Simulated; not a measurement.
Geometry relaxation of CH$_{4}$AlCl$_{2}$F

System: CH$_{4}$AlCl$_{2}$F.
Method: RKS PBE0-D4/def2-SVP.

The input holds or restrains some coordinates. Figures and captions count atoms from 1; the log counts them from 0 in places.

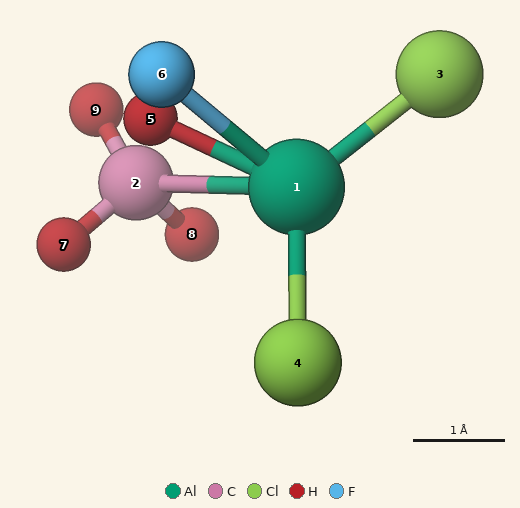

The input geometry (ball-and-stick view, seen at a tilt; atoms are numbered from 1 in the order of the input). Sticks mark near contacts.

### Input file
```yaml
crystal:
  periodic: [false, false, false]
  atoms:
    - {symbol: Al, position_ang: [-0.149200, -1.186400, 0.225700]}
    - {symbol: C, position_ang: [-0.185900, 1.077400, -0.123900]}
    - {symbol: Cl, position_ang: [-0.852000, -2.480400, -1.154300]}
    - {symbol: Cl, position_ang: [-0.306700, -1.311200, 2.236700]}
    - {symbol: H, position_ang: [0.830800, 0.169300, -0.428200]}
    - {symbol: F, position_ang: [1.733500, -0.630300, -0.549300]}
    - {symbol: H, position_ang: [0.301500, 1.624000, 0.685600]}
    - {symbol: H, position_ang: [-1.250700, 1.062400, 0.138500]}
    - {symbol: H, position_ang: [-0.121300, 1.675100, -1.030800]}
basis:
  gaussian: {orbitals: def2-SVP}
hamiltonian: {xc: pbe0, dispersion: d4}
relax: {f_tol: 0.04, max_steps: 150, escape_saddle: false, constraints: [{distance: [0, 5]}, {distance: [1, 4]}, {distance: [0, 1]}, {distance: [4, 5]}]}
```

Machine: 4 threads of Arm Neoverse V1, 23 GiB of memory available, shared host.

Launch command:
```bash
dft run in.yaml --threads 4 --pin off --events-out ev --progress --plain --max-ram 9574MiB
```

### What the program printed
```
Functional definition: PBE0
  name "PBE0"
  cite "Adamo & Barone, J. Chem. Phys. 110, 6158 (1999) doi:10.1063/1.478522"
  cite "Perdew, Burke & Ernzerhof, Phys. Rev. Lett. 77, 3865 (1996) doi:10.1103/PhysRevLett.77.3865"
  parent pbe
  parameter a = 0.25
  parameter kappa = 0.804
  parameter beta = 0.06672455060314922
  exchange = (1 - a)*pbe_x(kappa = kappa, mu = beta*pi^2/3) + a*exact_x
  correlation = pbe_c(beta = beta)
1033 factors; integrals over basis functions are off by at most 3.4e-4 eV
mean field evaluation 1: about -35432.5460 eV, gradient 4.6e1 eV
mean field evaluation 2: about -35430.7204 eV, gradient 5.5e1 eV
mean field evaluation 4: about -35437.0761 eV, gradient 2.2e0 eV
mean field evaluation 8: about -35437.0971 eV, gradient 5.5e-2 eV
mean field evaluation 16: about -35437.0971 eV, gradient 5.0e-5 eV
mean field -35437.09709719 eV, -1302.2892981946 hartree, gradient 5.0e-5 eV, S^2 0.000000; 0 other end points of the search recorded, 0 dependent functions left out
the calculation of the forces begins
reference -35437.09712587 eV, -1302.2892992487 hartree; 33, 33 occupied and 69, 69 virtual orbitals, 1033 factors
relax step   1: F+E_penalty+E_count = -35437.27875288 eV  Δ(F+E_penalty+E_count) = +0.000e0 eV  max|allowed force component| = 1.243e0 eV/Å  Δτ_max = 0.0000 Å  (25 SCF iters, accepted)
  distance Al 0 - F 5 held at 2.110552 Å   reaction = +2.5898e0 eV/Å
  distance C 1 - H 4 held at 1.396754 Å   reaction = +2.1454e-1 eV/Å
  distance Al 0 - C 1 held at 2.290929 Å   reaction = +1.3877e0 eV/Å
  distance H 4 - F 5 held at 1.211979 Å   reaction = -5.0606e-1 eV/Å
these checks for a lower state are left out or cut short: starts, cluster_reference, orbital_swaps, neighbouring_geometries, increment
1033 factors; integrals over basis functions are off by at most 4.0e-4 eV
mean field -35437.28855318 eV, -1302.2963340725 hartree, gradient 1.2e-5 eV, S^2 0.000000; 0 other end points of the search recorded, 0 dependent functions left out
[... from here on the field's lines of each further geometry are left out, up to the last ...]
relax step   2: F+E_penalty+E_count = -35437.46634378 eV  Δ(F+E_penalty+E_count) = -1.876e-1 eV  max|allowed force component| = 2.028e-1 eV/Å  Δτ_max = 0.1682 Å  (28 SCF iters, accepted)
relax step   3: F+E_penalty+E_count = -35437.49120020 eV  Δ(F+E_penalty+E_count) = -2.486e-2 eV  max|allowed force component| = 1.983e-1 eV/Å  Δτ_max = 0.1451 Å  (27 SCF iters, accepted)
relax step   4: F+E_penalty+E_count = -35437.49790210 eV  Δ(F+E_penalty+E_count) = -6.702e-3 eV  max|allowed force component| = 1.151e-1 eV/Å  Δτ_max = 0.0789 Å  (27 SCF iters, accepted)
relax step   5: F+E_penalty+E_count = -35437.49929759 eV  Δ(F+E_penalty+E_count) = -1.395e-3 eV  max|allowed force component| = 5.112e-2 eV/Å  Δτ_max = 0.0258 Å  (29 SCF iters, accepted)
relax step   6: F+E_penalty+E_count = -35437.50172329 eV  Δ(F+E_penalty+E_count) = -2.426e-3 eV  max|allowed force component| = 3.173e-2 eV/Å  Δτ_max = 0.0913 Å  (27 SCF iters, accepted)
relax step   7: F+E_penalty+E_count = -35437.48279504 eV  Δ(F+E_penalty+E_count) = +1.893e-2 eV  max|allowed force component| = 7.623e-1 eV/Å  Δτ_max = 0.1959 Å  (26 SCF iters, rejected (line search))
relax step   8: F+E_penalty+E_count = -35437.50279635 eV  Δ(F+E_penalty+E_count) = -1.073e-3 eV  max|allowed force component| = 1.253e-2 eV/Å  Δτ_max = 0.0325 Å  (28 SCF iters, accepted)
relax step   9: F+E_penalty+E_count = -35437.50354370 eV  Δ(F+E_penalty+E_count) = -7.473e-4 eV  max|allowed force component| = 2.062e-1 eV/Å  Δτ_max = 0.1000 Å  (28 SCF iters, accepted)
relax step  10: F+E_penalty+E_count = -35437.50481900 eV  Δ(F+E_penalty+E_count) = -1.275e-3 eV  max|allowed force component| = 9.088e-2 eV/Å  Δτ_max = 0.0094 Å  (23 SCF iters, accepted)
relax step  11: F+E_penalty+E_count = -35437.50600545 eV  Δ(F+E_penalty+E_count) = -1.186e-3 eV  max|allowed force component| = 5.518e-3 eV/Å  Δτ_max = 0.0505 Å  (28 SCF iters, accepted)
relax step  12: F+E_penalty+E_count = -35437.49935181 eV  Δ(F+E_penalty+E_count) = +6.654e-3 eV  max|allowed force component| = 3.799e-1 eV/Å  Δτ_max = 0.1717 Å  (26 SCF iters, rejected (line search))
relax step  13: F+E_penalty+E_count = -35437.50674318 eV  Δ(F+E_penalty+E_count) = -7.377e-4 eV  max|allowed force component| = 5.189e-2 eV/Å  Δτ_max = 0.0695 Å  (27 SCF iters, accepted)
relax step  14: F+E_penalty+E_count = -35437.50577083 eV  Δ(F+E_penalty+E_count) = +9.724e-4 eV  max|allowed force component| = 1.584e-1 eV/Å  Δτ_max = 0.0764 Å  (28 SCF iters, rejected (line search))
the calculation of the forces begins
reference -35437.32917265 eV, -1302.2978268104 hartree; 33, 33 occupied and 69, 69 virtual orbitals, 1033 factors
relax step  15: F+E_penalty+E_count = -35437.50718244 eV  Δ(F+E_penalty+E_count) = -4.393e-4 eV  max|allowed force component| = 1.818e-2 eV/Å  Δτ_max = 0.0308 Å  (29 SCF iters, accepted)
  distance Al 0 - F 5 held at 2.110552 Å   reaction = +2.2760e0 eV/Å
  distance C 1 - H 4 held at 1.396754 Å   reaction = +2.5036e-1 eV/Å
  distance Al 0 - C 1 held at 2.290929 Å   reaction = +1.1840e0 eV/Å
  distance H 4 - F 5 held at 1.211979 Å   reaction = -3.6179e-1 eV/Å
1033 factors; integrals over basis functions are off by at most 4.4e-4 eV
mean field evaluation 128: about -35437.3291 eV, gradient 1.3e-4 eV
```

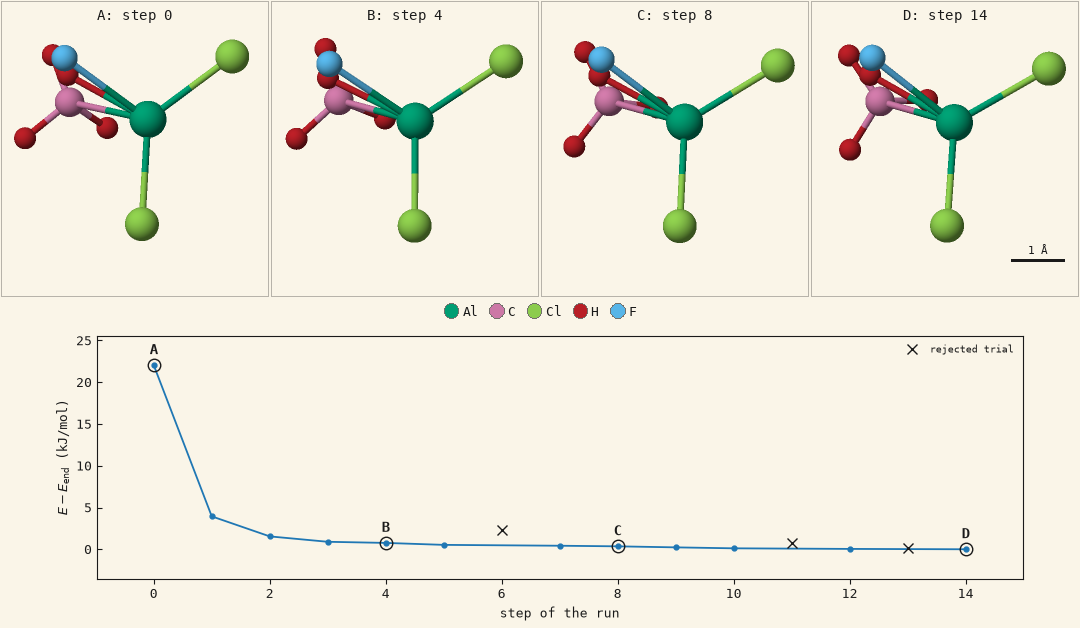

Frames of the restrained relaxation (ball-and-stick view, seen at a tilt) above the curves, on which the letters mark them (the first geometry is step 0 here and step 1 in the log).

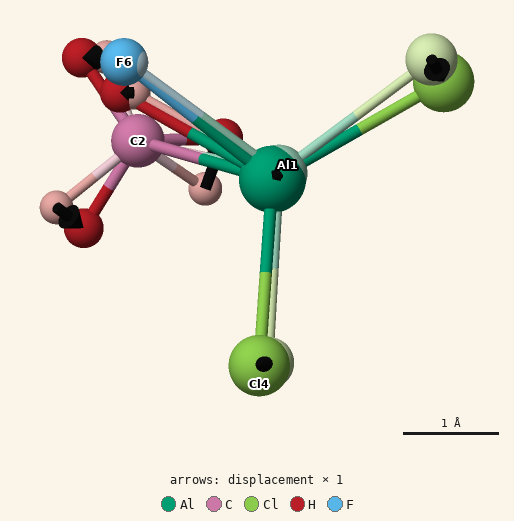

Start (faint) and end (solid) with the displacements as black arrows, at true length (ball-and-stick view, seen at a tilt). The two geometries are laid on each other by the best rigid fit. H8 moves most after the best rigid fit: 0.56 Å. By element the largest moves are H 0.56 Å, Cl 0.45 Å, Al 0.10 Å, F 0.05 Å, C 0.02 Å. Among the contacts that change: Al1–H5 1.796 → 1.905 Å, Al1–Cl3 2.018 → 2.080 Å, C2–H8 1.097 → 1.105 Å, C2–H7 1.092 → 1.098 Å. Among the angles that change: C2–Al1–Cl4 102.2° → 111.9°, Cl3–Al1–F6 103.2° → 112.1°, C2–Al1–Cl3 121.6° → 113.0°. After 14 geometry steps the energy has fallen by 22.0 kJ/mol. The largest force component left free by the constraints goes from 1.2 to 0.018 eV/Å. The line search rejected the trial steps at points 6, 11, 13 (counted from 0) and went back. (Atoms are counted from 1 in the order of the input.)

```
mean field -35437.32914417 eV, -1302.2978257638 hartree, gradient 1.2e-5 eV, S^2 0.000000; 1 other end points of the search recorded, 0 dependent functions left out
the calculation of the forces begins
reference -35437.32917265 eV, -1302.2978268104 hartree; 33, 33 occupied and 69, 69 virtual orbitals, 1033 factors
Total energy: -35437.50721092 eV, -1302.3043695962 hartree
Atom 0 at    -0.098951    -1.162954     0.309684 Å, force     1.953225     1.762572    -1.156009 eV/Å
Atom 1 at    -0.188386     1.079912    -0.148476 Å, force     0.254713    -1.300816     0.208539 eV/Å
Atom 2 at    -1.249332    -2.305642    -0.992972 Å, force    -0.008734    -0.006765    -0.006664 eV/Å
Atom 3 at     0.018940    -1.534059     2.352060 Å, force     0.000314    -0.000692     0.007681 eV/Å
Atom 4 at     0.923552     0.275263    -0.407431 Å, force    -0.453885     0.394820     0.072938 eV/Å
Atom 5 at     1.748181    -0.602405    -0.543733 Å, force    -1.737446    -0.865042     0.884153 eV/Å
Atom 6 at    -0.112679     1.617469     0.805974 Å, force    -0.011972     0.001063    -0.006996 eV/Å
Atom 7 at    -1.249349     0.923118    -0.413417 Å, force    -0.000253     0.001521     0.002707 eV/Å
Atom 8 at     0.208025     1.709198    -0.961689 Å, force     0.004038     0.013338    -0.006350 eV/Å
Dipole moment:    -0.231722     0.418286    -0.023555 e Å
```

### Trajectory as extended XYZ (Å, eV, eV/Å), 11 of the 15 frames kept, from step=1 to step=15
```
9
Properties=species:S:1:pos:R:3:forces:R:3 step=1 energy=-35437.27875
Al   -0.1492   -1.1864    0.2257    2.3556   2.2028  -1.2386
C    -0.1859    1.0774   -0.1239    0.3035  -1.3422   0.2088
Cl   -0.8520   -2.4804   -1.1543   -0.6553  -0.7876  -0.7885
Cl   -0.3067   -1.3112    2.2367   -0.0983  -0.2271   1.2429
H     0.8308    0.1693   -0.4282   -0.0471   1.1557  -0.1863
F     1.7335   -0.6303   -0.5493   -1.8282  -0.8149   0.9530
H     0.3015    1.6240    0.6856    0.1747   0.0755   0.2603
H    -1.2507    1.0624    0.1385   -0.3007  -0.2586   0.0289
H    -0.1213    1.6751   -1.0308    0.0958  -0.0036  -0.4804
9
Properties=species:S:1:pos:R:3:forces:R:3 step=2 energy=-35437.46634
Al   -0.1227   -1.1710    0.2335    1.9133   1.5234  -0.9249
C    -0.1670    1.0893   -0.1374    0.1372  -1.2453   0.2060
Cl   -1.0154   -2.4429   -1.1682    0.0400   0.2028   0.1835
Cl   -0.2775   -1.4219    2.3028    0.0442  -0.0304  -0.1854
H     0.9172    0.2553   -0.4203   -0.3957   0.5512   0.1314
F     1.7754   -0.5976   -0.4895   -1.8108  -0.8973   0.7778
H     0.2596    1.6945    0.6788   -0.0780  -0.0645  -0.0569
H    -1.2489    0.9587    0.0895    0.1752   0.0000  -0.0701
H    -0.1208    1.6354   -1.0893   -0.0252  -0.0400  -0.0614
9
Properties=species:S:1:pos:R:3:forces:R:3 step=4 energy=-35437.49790
Al   -0.1104   -1.1687    0.2673    2.0548   1.7432  -0.9403
C    -0.1651    1.0823   -0.1553    0.2193  -1.1862   0.2452
Cl   -1.1596   -2.2763   -1.1516    0.0388   0.0427   0.0679
Cl   -0.1409   -1.5497    2.3141   -0.0125  -0.0062  -0.0657
H     0.9641    0.2822   -0.3441   -0.5497   0.4455   0.1026
F     1.8009   -0.5915   -0.4170   -1.7883  -0.9403   0.6965
H     0.1409    1.7651    0.6544   -0.0242  -0.0988  -0.1151
H    -1.2526    0.8953   -0.0251    0.0705   0.0005  -0.0327
H    -0.0774    1.5611   -1.1428   -0.0087  -0.0004   0.0416
9
Properties=species:S:1:pos:R:3:forces:R:3 step=5 energy=-35437.49930
Al   -0.1063   -1.1639    0.2731    2.0678   1.7464  -0.9568
C    -0.1658    1.0850   -0.1592    0.2549  -1.2606   0.2296
Cl   -1.1697   -2.2685   -1.1298   -0.0078  -0.0053  -0.0225
Cl   -0.1337   -1.5742    2.3106    0.0015   0.0139   0.0080
H     0.9634    0.2827   -0.3378   -0.5402   0.4878   0.0481
F     1.8025   -0.5881   -0.4193   -1.7917  -0.9441   0.7246
H     0.1273    1.7639    0.6538    0.0010  -0.0180  -0.0264
H    -1.2526    0.8948   -0.0487    0.0031  -0.0111  -0.0163
H    -0.0651    1.5681   -1.1426    0.0114  -0.0090   0.0116
9
Properties=species:S:1:pos:R:3:forces:R:3 step=7 energy=-35437.48280 accepted=F
Al   -0.0974   -1.1667    0.3012    1.9557   1.7568  -1.1298
C    -0.1749    1.0801   -0.1394   -0.2018  -0.9227  -0.1916
Cl   -1.2292   -2.2961   -1.0336    0.0248   0.0165   0.0424
Cl   -0.0257   -1.5197    2.3500    0.0023  -0.0174  -0.0238
H     0.9340    0.2715   -0.3989   -0.4971   0.5081   0.1133
F     1.7614   -0.6050   -0.5258   -1.7268  -0.9392   0.8509
H    -0.0444    1.6555    0.8024   -0.1162  -0.2381  -0.3929
H    -1.2734    0.8838   -0.3347    0.7623   0.2041   0.1837
H     0.1495    1.6964   -1.0211   -0.2031  -0.3680   0.5479
9
Properties=species:S:1:pos:R:3:forces:R:3 step=8 energy=-35437.50280
Al   -0.1046   -1.1644    0.2864    2.0318   1.7505  -1.0490
C    -0.1704    1.0837   -0.1494    0.2519  -1.2965   0.1634
Cl   -1.1904   -2.2828   -1.0911   -0.0017   0.0047   0.0118
Cl   -0.0884   -1.5468    2.3298   -0.0008  -0.0001  -0.0033
H     0.9495    0.2779   -0.3672   -0.5237   0.4726   0.0779
F     1.7825   -0.5966   -0.4692   -1.7627  -0.9265   0.7856
H     0.0542    1.7150    0.7198   -0.0089  -0.0037   0.0125
H    -1.2614    0.8913   -0.1706    0.0090   0.0080  -0.0055
H     0.0289    1.6227   -1.0886    0.0049  -0.0091   0.0065
9
Properties=species:S:1:pos:R:3:forces:R:3 step=9 energy=-35437.50354
Al   -0.1030   -1.1622    0.2963    1.9919   1.7421  -1.0948
C    -0.1753    1.0847   -0.1449    0.1071  -1.2708   0.1031
Cl   -1.2109   -2.2956   -1.0528    0.0029   0.0132   0.0197
Cl   -0.0484   -1.5374    2.3415    0.0003   0.0026  -0.0183
H     0.9389    0.2781   -0.3873   -0.4917   0.4312   0.0955
F     1.7665   -0.5994   -0.5053   -1.7464  -0.8973   0.8290
H    -0.0096    1.6744    0.7695   -0.0261  -0.0307  -0.1067
H    -1.2657    0.8984   -0.2702    0.2062   0.0550   0.0219
H     0.1076    1.6589   -1.0469   -0.0441  -0.0452   0.1506
9
Properties=species:S:1:pos:R:3:forces:R:3 step=11 energy=-35437.50601
Al   -0.1003   -1.1638    0.3000    1.9794   1.7576  -1.1088
C    -0.1799    1.0816   -0.1472    0.2472  -1.2970   0.1842
Cl   -1.2258   -2.2968   -1.0331   -0.0019  -0.0003   0.0018
Cl   -0.0265   -1.5384    2.3438    0.0012  -0.0001   0.0010
H     0.9342    0.2757   -0.3927   -0.4800   0.4359   0.0841
F     1.7635   -0.5997   -0.5140   -1.7504  -0.8944   0.8401
H    -0.0426    1.6580    0.7769   -0.0043  -0.0034  -0.0003
H    -1.2592    0.9069   -0.3149    0.0034  -0.0008  -0.0034
H     0.1367    1.6764   -1.0189    0.0055   0.0026   0.0012
9
Properties=species:S:1:pos:R:3:forces:R:3 step=12 energy=-35437.49935 accepted=F
Al   -0.0982   -1.1647    0.3137    1.9166   1.7485  -1.1650
C    -0.1939    1.0773   -0.1475    0.1022  -1.0129  -0.0196
Cl   -1.2687   -2.3125   -0.9705    0.0201   0.0131   0.0285
Cl    0.0551   -1.5191    2.3591   -0.0113  -0.0109  -0.0308
H     0.9147    0.2720   -0.4184   -0.4350   0.3986   0.0739
F     1.7387   -0.6051   -0.5621   -1.7286  -0.8667   0.8997
H    -0.1603    1.5837    0.8362   -0.0410  -0.1022  -0.2887
H    -1.2485    0.9308   -0.4846    0.3799   0.0830   0.1499
H     0.2609    1.7375   -0.9260   -0.2029  -0.2505   0.3520
9
Properties=species:S:1:pos:R:3:forces:R:3 step=14 energy=-35437.50577 accepted=F
Al   -0.0969   -1.1654    0.3167    1.9280   1.7779  -1.1880
C    -0.1928    1.0759   -0.1477    0.1946  -1.1683   0.0992
Cl   -1.2588   -2.3011   -0.9839    0.0020  -0.0123   0.0249
Cl    0.0428   -1.5204    2.3619   -0.0078  -0.0155  -0.0209
H     0.9164    0.2714   -0.4189   -0.4446   0.3886   0.0906
F     1.7407   -0.6061   -0.5579   -1.7230  -0.8639   0.9026
H    -0.1463    1.5936    0.8235   -0.0187  -0.0421  -0.1186
H    -1.2471    0.9272   -0.4589    0.1584   0.0362   0.0551
H     0.2420    1.7249   -0.9347   -0.0890  -0.1005   0.1551
9
Properties=species:S:1:pos:R:3:forces:R:3 step=15 energy=-35437.50718
Al   -0.0990   -1.1630    0.3097    1.9532   1.7626  -1.1560
C    -0.1884    1.0799   -0.1485    0.2547  -1.3008   0.2085
Cl   -1.2493   -2.3056   -0.9930   -0.0087  -0.0068  -0.0067
Cl    0.0189   -1.5341    2.3521    0.0003  -0.0007   0.0077
H     0.9236    0.2753   -0.4074   -0.4539   0.3948   0.0729
F     1.7482   -0.6024   -0.5437   -1.7374  -0.8650   0.8842
H    -0.1127    1.6175    0.8060   -0.0120   0.0011  -0.0070
H    -1.2493    0.9231   -0.4134   -0.0003   0.0015   0.0027
H     0.2080    1.7092   -0.9617    0.0040   0.0133  -0.0063
```

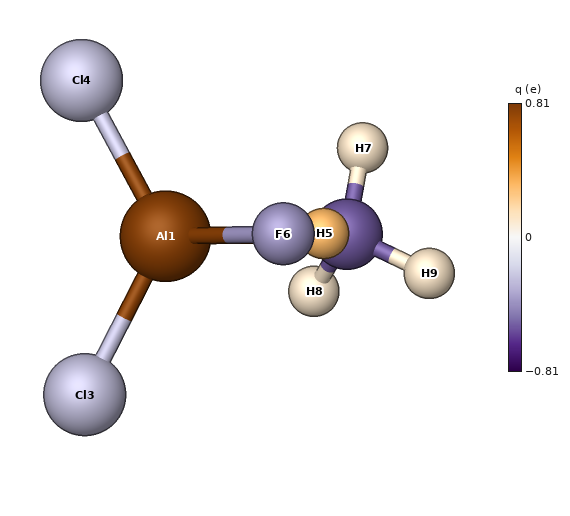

Mulliken charges, as the colour of each atom (ball-and-stick view, seen at a tilt; atoms are numbered from 1 in the order of the input). By element: Al +0.77, C −0.54, Cl −0.25, H +0.11 to +0.31 and F −0.38 e.

### Summary

- outcome: converged under the restraints of the input
- total energy: −35437.5072 eV
- mean-field energy: −35437.3292 eV
- dispersion energy: −0.1780 eV
- SCF solution under orbital rotations: stable
- largest force (length of the vector) at the end, held atoms and coordinates included: 2.874 eV/Å
- dipole moment: 2.30 D
- wall time: 26 s (CPU time 92 s)
- peak memory: 0.23 GiB
